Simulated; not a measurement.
## SrHfO3 (Pm-3m): G0W0 under other settings

A base run on SrHfO3 (Pm-3m), then changed inputs.

Main program and level: unnamed code; G0W0 on LDA, plane waves, PAW; PAW set soft_1.

### Step 1. Set-up

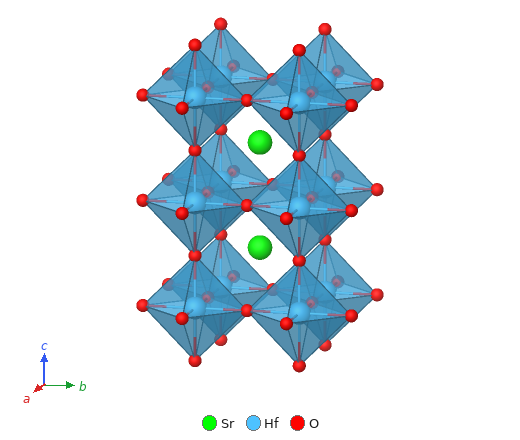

Start, viewed slightly off an axis; strontium green, hafnium blue, oxygen red. 1×1×2 cells are drawn. Some periodic images of atoms are drawn too.

Coordinates:

```cif
data_structure
_symmetry_space_group_name_H-M 'Pm-3m'
_symmetry_Int_Tables_number 221
_cell_length_a 4.1138
_cell_length_b 4.1138
_cell_length_c 4.1138
_cell_angle_alpha 90.000
_cell_angle_beta 90.000
_cell_angle_gamma 90.000
_cell_volume 69.62
loop_
_atom_site_label
_atom_site_type_symbol
_atom_site_symmetry_multiplicity
_atom_site_Wyckoff_symbol
_atom_site_fract_x
_atom_site_fract_y
_atom_site_fract_z
_atom_site_occupancy
Sr1 Sr 1 b 0.50000 0.50000 0.50000 1
Hf1 Hf 1 a 0.00000 0.00000 0.00000 1
O1 O 3 d 0.50000 0.00000 0.00000 1
```

The cell and positions come from the Crystallography Open Database and are kept as given unless a step says otherwise. Spin-orbit coupling is left out unless a step names it.

### Step 2. The base run: 4×4×4 mesh, 55 empty bands, screening to 50 eV, PAW set soft_1 files

G0W0 replaces the xc potential by the self-energy, built once from these orbitals. Only a window of levels is corrected, while the sums run over the empty bands that the input names. This step takes PAW set soft_1 files.

input.yaml reads:

```yaml
crystal:
  lattice:
    - [4.1138, 0.0, 0.0]
    - [0.0, 4.1138, 0.0]
    - [0.0, 0.0, 4.1138]
  atoms:
    - { symbol: Sr, position: [0.5, 0.5, 0.5] }
    - { symbol: Hf, position: [0.0, 0.0, 0.0] }
    - { symbol: O, position: [0.5, 0.0, 0.0] }
    - { symbol: O, position: [0.0, 0.5, 0.0] }
    - { symbol: O, position: [0.0, 0.0, 0.5] }
kpoints:
  mp_grid: { grid: [4, 4, 4] }
hamiltonian:
  xc: lda
  pseudopotentials: { kind: paw, paw: { folder: soft_1 }, xc_functional: pbe }
scf:
  occupations: { method: fixed }
gw:
  n_empty_bands: 55
  ecut_chi: 50
  qp_bands: [v2, c2]
  qp_kpoints: band_edges
  screening: { model: contour_deformation }
```

On the command line:

```console
> dft run input.yaml --threads 4 --pin off --max-ram 138240MiB --backend cuda --events-out ev --progress --plain --runs-dir out --devices 1 --max-vram 26GiB
```

Numbers of over 12 decimals in the logs are rounded to 6 here.

The log of the run:

```text
GPUs: using 1 of 1 available (devices: 1).
Engine: dft, x86_64-unknown-linux-gnu
Pseudopotentials: kind: paw
Pseudopotential: Sr, paw, valence charge 10, recommended cutoff 420 eV (normal), soft_1/Sr.paw
Pseudopotential: Hf, paw, valence charge 26, recommended cutoff 420 eV (normal), soft_1/Hf.paw
Pseudopotential: O, paw, valence charge 6, recommended cutoff 420 eV (normal), soft_1/O.paw
Functional definition: SPW92
  exchange = slater_x
  correlation = pw_c
device memory: the entry about to start is reckoned to put 1.4 GiB on a device that reports 69.2 GiB free (of which the cap on the GPU budget leaves the run 26.0 GiB)
GPU FFT provider: cuFFT
GPU libraries: cuBLAS 13.8.2, cuFFT 12.4.0, cuSOLVER 12.3.4
Crystal: 5 atoms, lattice volume = 69.619 Å³
Basis set: ecut = 420 eV, 1357 PW (Γ)
Bands: 33, of which v1, the nominal top of the filled ones, is band 27 counted from 1 (26 counted from 0)
Symmetry: 48 space group operations
Space group: Pm-3m (ITA 221), of the structure as read, at distance tolerance 4.1e-5 Å
k-points: 10 of 64
Non-local potential: Sr, projectors of the file, l = 0: 3, l = 1: 2, l = 2: 2
Non-local potential: Hf, projectors of the file, l = 0: 3, l = 1: 2, l = 2: 2, l = 3: 3
Non-local potential: O, projectors of the file, l = 0: 2, l = 1: 2, l = 2: 1
PAW form: soft (Blöchl's): semilocal exchange-correlation on the pseudo side does not see the compensation charge
PAW frozen core: Sr, regenerated for the run's functional, and the local potential with it (the file was generated under x = pbe(κ = 0.804, μ = 0.219515), c = pbe(β = 0.066725))
PAW frozen core: Hf, regenerated for the run's functional, and the local potential with it (the file was generated under x = pbe(κ = 0.804, μ = 0.219515), c = pbe(β = 0.066725))
PAW frozen core: O, regenerated for the run's functional, and the local potential with it (the file was generated under x = pbe(κ = 0.804, μ = 0.219515), c = pbe(β = 0.066725))
PAW one-centre angular grid: Sr, 110 points (default); XC on 64 Gauss nodes
PAW one-centre angular grid: Hf, 590 points (default); XC on 64 Gauss nodes
PAW one-centre angular grid: O, 110 points (default); XC on 64 Gauss nodes
Initial density: superposition of atomic densities (chi_scale 0.1, normalization cell, long waves kept (reshape's long-wave potential 0.00 eV rms))
Initial wavefunctions: pseudopotential atomic-orbital guess
GPU buffer pool allocated for 27000 grid points (all kernels)
GPU transforms: local potential and band sums: pruned to the plane-wave sphere, on 27×27×27
Functional: x = slater, c = lda
SCF iter   1: F=—  HF=-20598.510228 eV  |F-HF|=—  |Δ(HF+E_count)|=         —  Δρ=9.21e-2  dr2=4.90e0  ethr=3.10e-3  ⟨swp⟩=5.1  Hψ=1218  notcnv=0  defer=30
[...]
E_vxc        = -683.369512  (∫ρ·V_xc dr)
  E_paw        = -10506.986606  (= ΣΔE_a)
  E_vpaw       = -253.640357  (= ΣTr[D̂ρ^β])
  E_aug_tail   = 0.002473  (compensation charges beyond the density's cutoff)
  E_ewald      = -5863.927668
  E_core_change = 3.041987  (= ΣΔE_core)
  E_smearing   = -0.000000  (= −TS)
  E_closure    = -0.000000  (closes the sum)
  Σ components = -20597.121635   (vs F -20597.121635, Δ=0.00e0)
--- Band table (eV; the first three rows and the last of 10) ---
  k-point 0: bands = [... 23 lower, 9.0500, 9.8362, 9.8362, 9.8362, 13.6639, 13.6639, 13.6639, 14.5000, ... 2 higher]
  k-point 1: bands = [... 23 lower, 8.5163, 8.6845, 9.6996, 9.6996, 13.9101, 14.9759, 14.9759, 15.5409, ... 2 higher]
  k-point 2: bands = [... 23 lower, 7.9931, 8.3731, 9.6301, 9.6301, 14.2264, 16.4163, 16.5255, 16.5255, ... 2 higher]
  k-point 9: bands = [... 23 lower, 6.5012, 10.0249, 10.0249, 10.0249, 16.1883, 16.1883, 16.1883, 18.1515, ... 2 higher]
--- G₀W₀: contour deformation, 6 samples at zero and on the imaginary axis and 1 off it, 64 q-points, 55 empty bands' worth ---
  eigenvalues of the whole cell's RPA ε∞ on this k-mesh (on a slab, of 1 + 4πα/V) = 4.5343, 4.5343, 4.5343; static W/v taken at q = 0 is 0.220543
  bands read: the sum over 82 bands ends inside a degenerate multiplet in 3 slots, whose members it reads at an even weight; the widest, k=0: bands 81 to 83 (counted from 1) at 2/3 each
  gw.qp_kpoints: band_edges: 7 of 10 stored k-points solved, in 1 pass; an edge of the gap read off the rows below is read off those points alone
    valence top: of the k-points left out ik 6 came nearest to being solved in a further pass, in band 27 (counted from 1, as in the quasiparticle table): it holds the edge there only if its correction is more favourable than any solved in that band by at least 0.515 eV; those differ by 0.104 eV
    conduction bottom: of the k-points left out ik 3 came nearest to being solved in a further pass, in band 29 (counted from 1, as in the quasiparticle table): it holds the edge there only if its correction is more favourable than any solved in that band by at least 1.449 eV; those differ by 0.365 eV
    ik  band        ε_KS         Σx   Σc(E_QP)       V_xc       Z   E_QP_lin       E_QP  E_QP is
     0    26      9.8362   -27.9716     4.9774   -22.7656  0.7717     9.6071     9.6077  root
     0    27      9.8362   -27.9716     4.9774   -22.7656  0.7717     9.6071     9.6077  root
     0    28     13.6639    -9.7614    -4.0496   -15.5334  0.8308    15.4149    15.3863  root
     0    29     13.6639    -9.7614    -4.0496   -15.5334  0.8308    15.4149    15.3863  root
     1    26      9.6996   -27.8594     4.9869   -22.6297  0.7714     9.4561     9.4568  root
     1    27      9.6996   -27.8594     4.9869   -22.6297  0.7714     9.4561     9.4568  root
     1    28     13.9101   -10.0615    -4.1153   -15.9351  0.8287    15.6993    15.6683  root
     1    29     14.9759   -11.3810    -4.0361   -17.2559  0.8164    16.8531    16.8147  root
[...]
9    26     10.0249   -25.6385     4.7470   -20.7402  0.7657     9.8732     9.8734  root
     9    27     10.0249   -25.6385     4.7470   -20.7402  0.7657     9.8732     9.8734  root
     9    28     16.1883    -7.6165    -4.2092   -13.5270  0.8337    17.9211    17.8895  root
     9    29     16.1883    -7.6165    -4.2092   -13.5270  0.8337    17.9211    17.8895  root
[key lines of the parts left out:]
SCF converged after 9 iterations
Free energy (F): -20597.121635 eV
Fermi energy:    10.024861 eV
```

It took 5.6 s on 1 × NVIDIA H100 80GB HBM3 (shared by 3 runs) with 4 threads of AMD EPYC 7R13 (Zen 3), shared host; peak memory 1 GiB.

This step gave:

```
bands summed                                 : 82
RPA ε∞ on this mesh (eigenvalues)            : 4.534, 4.534, 4.534
plane waves in the screening matrix          : 57
q-points in the mesh                         : 64
G0W0 gap on the mesh                         : 5.513 eV
k of the valence top                         : -0.5, -0.5, -0.5
k of the conduction bottom                   : 0, 0, 0
starting gap on the mesh                     : 3.639 eV
Z at the valence top                         : 0.7657
Z at the conduction bottom                   : 0.8308
least direct G0W0 gap on the computed points : 5.779 eV
```

The gap on the mesh goes from 3.64 eV to 5.51 eV, a correction of +1.87 eV. Between the two edge states, bare exchange in place of the xc potential would open the gap by 10.67 eV, and correlation takes back 8.80 eV.

### Step 3. Variant: no symmetry

input.yaml: that of step 2 with these lines changed.

```diff
@@ -11,2 +11,3 @@
     - { symbol: O, position: [0.0, 0.0, 0.5] }
+  symmetry: { detect: false }
 kpoints:
@@ -19,4 +20,4 @@
 gw:
-  n_empty_bands: 55
-  ecut_chi: 50
+  n_empty_bands: 73
+  ecut_chi: 60
   qp_bands: [v2, c2]
```

The log of the run:

```text
GPUs: using 1 of 1 available (devices: 1).
[...]
GPU FFT provider: cuFFT
GPU libraries: cuBLAS 13.8.2, cuFFT 12.4.0, cuSOLVER 12.3.4
Crystal: 5 atoms, lattice volume = 69.619 Å³
Basis set: ecut = 420 eV, 1357 PW (Γ)
Bands: 33, of which v1, the nominal top of the filled ones, is band 27 counted from 1 (26 counted from 0)
Symmetry: 1 space group operations
k-points: 36 of 64 (time reversal used)
[...]
GPU buffer pool allocated for 27000 grid points (all kernels)
[...]
SCF iter   1: F=—  HF=-20598.510461 eV  |F-HF|=—  |Δ(HF+E_count)|=         —  Δρ=9.21e-2  dr2=4.90e0  ethr=3.10e-3  ⟨swp⟩=4.9  Hψ=4415  notcnv=0  defer=113
[...]
SCF iter  11: F=-20597.121635 eV  HF=-20597.121635 eV  |F-HF|=9.82e-11  |Δ(HF+E_count)|=   2.82e-8  Δρ=9.85e-7  dr2=6.46e-10  ethr=1.85e-10  ⟨swp⟩=1.0  Hψ=3227  notcnv=0
SCF 1 converged in 11 iterations: F = -20597.121635 eV  dr2 = 6.46e-10
[...]
NSCF: frozen V_eff on 36 k-points
[...]
G₀W₀ screening: q 1/36
[... further progress lines ...]
SCF converged after 11 iterations
Free energy (F): -20597.121635 eV
[...]
Internal energy: -20597.121635 eV  (E = F + TS)
E sigma→0 (E₀):  -20597.121635 eV
Fermi energy:    10.024835 eV
[...]
--- Band table (eV; the first three rows and the last of 36) ---
  k-point 0: bands = [... 23 lower, 9.0500, 9.8362, 9.8362, 9.8362, 13.6641, 13.6641, 13.6641, 14.5000, ... 2 higher]
  k-point 1: bands = [... 23 lower, 8.5163, 8.6845, 9.6996, 9.6996, 13.9103, 14.9760, 14.9760, 15.5409, ... 2 higher]
  k-point 2: bands = [... 23 lower, 7.9931, 8.3731, 9.6301, 9.6301, 14.2266, 16.4163, 16.5257, 16.5257, ... 2 higher]
  k-point 35: bands = [... 23 lower, 6.5012, 10.0248, 10.0248, 10.0248, 16.1882, 16.1882, 16.1882, 18.1516, ... 2 higher]
[...]
0    26      9.8362   -27.9718     4.9471   -22.7658  0.7694     9.5765     9.5773  root
     0    27      9.8362   -27.9718     4.9471   -22.7658  0.7694     9.5765     9.5773  root
     0    28     13.6641    -9.7612    -4.1731   -15.5333  0.8294    15.2873    15.2630  root
     0    29     13.6641    -9.7612    -4.1731   -15.5333  0.8294    15.2873    15.2630  root
     1    26      9.6996   -27.8596     4.9544   -22.6298  0.7692     9.4234     9.4243  root
     1    27      9.6996   -27.8596     4.9544   -22.6298  0.7692     9.4234     9.4243  root
     1    28     13.9103   -10.0614    -4.2407   -15.9350  0.8272    15.5695    15.5431  root
     1    29     14.9760   -11.3808    -4.1521   -17.2558  0.8145    16.7322    16.6989  root
[...]
35    26     10.0248   -25.6386     4.7078   -20.7401  0.7630     9.8338     9.8342  root
    35    27     10.0248   -25.6386     4.7078   -20.7401  0.7630     9.8338     9.8342  root
    35    28     16.1882    -7.6165    -4.3328   -13.5271  0.8321    17.7926    17.7659  root
    35    29     16.1882    -7.6165    -4.3328   -13.5271  0.8321    17.7926    17.7659  root
```

It took 16 s on 1 × NVIDIA H100 80GB HBM3 (shared by 3 runs) with 4 threads; peak memory 1.1 GiB; 21 s of CPU time.

The G0W0 gap on the mesh is 5.429 eV.

Against the base:

```csv
setting,base,variant
empty bands,55,73
screening cutoff (eV),50,60
symmetry detection,-,false
```

```csv
quantity,variant,base
starting gap on the mesh,3.639,3.639
G0W0 gap on the mesh,5.429,5.513
least direct G0W0 gap on the computed points,5.686,5.779
Z at the valence top,0.763,0.766
Z at the conduction bottom,0.829,0.831
```

### Step 4. Summary of results

```yaml
base: 5.51 eV, 5.6 s
no_symmetry: 5.43 eV, 16 s
```

**Reading.** No symmetry: the gap moves by −0.08 eV and the time by a factor of 2.9. The variant differs from the base in empty bands, screening cutoff and symmetry detection together, so the change can't be laid to one of them. Symmetry itself changes the cost, not the physics. All runs here use a coarse mesh and modest cutoffs; they test settings and are not final values. The 4×4×4 mesh is coarse for this cell (its supercell is 16 Å along the shortest edge). The RPA ε∞ on it, from the LDA start, is 4.53; such meshes misread the long-range screening, most where the gap is narrow. This is the ideal cubic cell; many perovskites, halides above all, are cubic only on average, and local tilts or off-centring can widen the gap. The many-body steps are scalar-relativistic: spin-orbit coupling is not in them.

[Paths, hosts, dates, memory and timing lines, banners, echoed tables and standing remarks are left out of the program output.]

[Logs are printed without paths, hosts, clocks, repeated set-up lines and the standing remarks that a program may print on its own settings, such as how far it seeks lower states.]

[Runs of the session that timed out or met a known fault of the program may be left out.]

[Cells called generated may have been cut or substituted from an entry of the Crystallography Open Database or the Materials Project.]

[Hosts, paths, dates, database ids (printed as entryN), source tags and the programs' standing remarks are cut or masked in the printed files.]
